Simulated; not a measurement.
# Neighbours in Lu₂V₂O₇, shell by shell

Lu₂V₂O₇, cubic, space group Fd3̄m (No. 227), a = 9.976 Å. The picture shows the structure after relaxing cell and atoms with PBE.

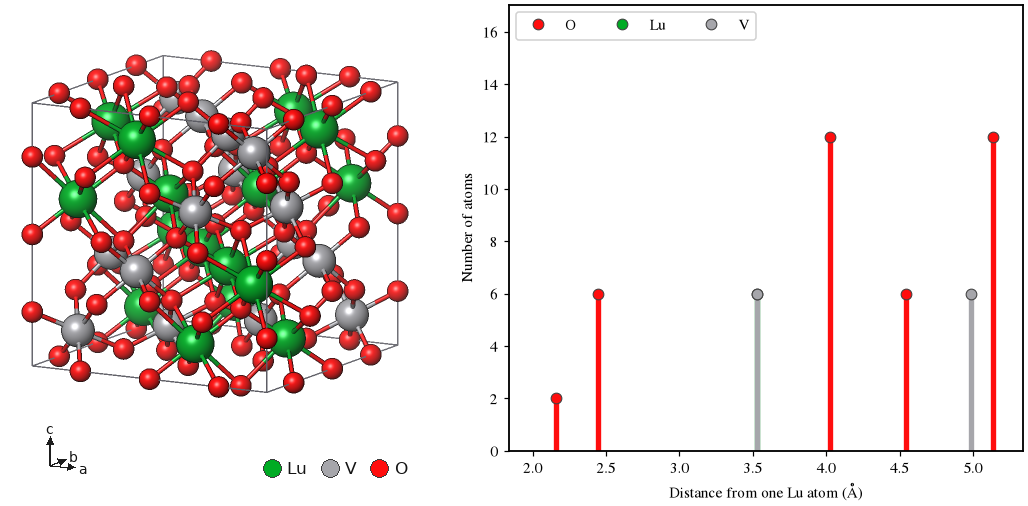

Counting outward from one Lu, the atoms come in shells: 2 O at 2.16 Å, 6 O at 2.45 Å, 6 Lu at 3.53 Å and 6 V at 3.53 Å. These are the distances at which a pair distribution function of the crystal peaks. The nearest other Lu atoms lie 3.53 Å away, 1.63 times as far as the first shell.

| distance (Å) | element | atoms |
| --- | --- | --- |
| 2.160 | O | 2 |
| 2.445 | O | 6 |
| 3.527 | Lu | 6 |
| 3.527 | V | 6 |
| 4.024 | O | 12 |
| 4.544 | O | 6 |
| 4.988 | V | 6 |
| 5.138 | O | 12 |

Whether Lu₂V₂O₇ takes this structure at room conditions isn't tested here.

Cost of the run (cell relaxation, PBE, spin-polarised, Lu2V2O7, 22 atoms, k-mesh 5×5×5, cutoff 420 eV): 2.6 min of wall time on 4 threads of Arm Neoverse V2, shared host.
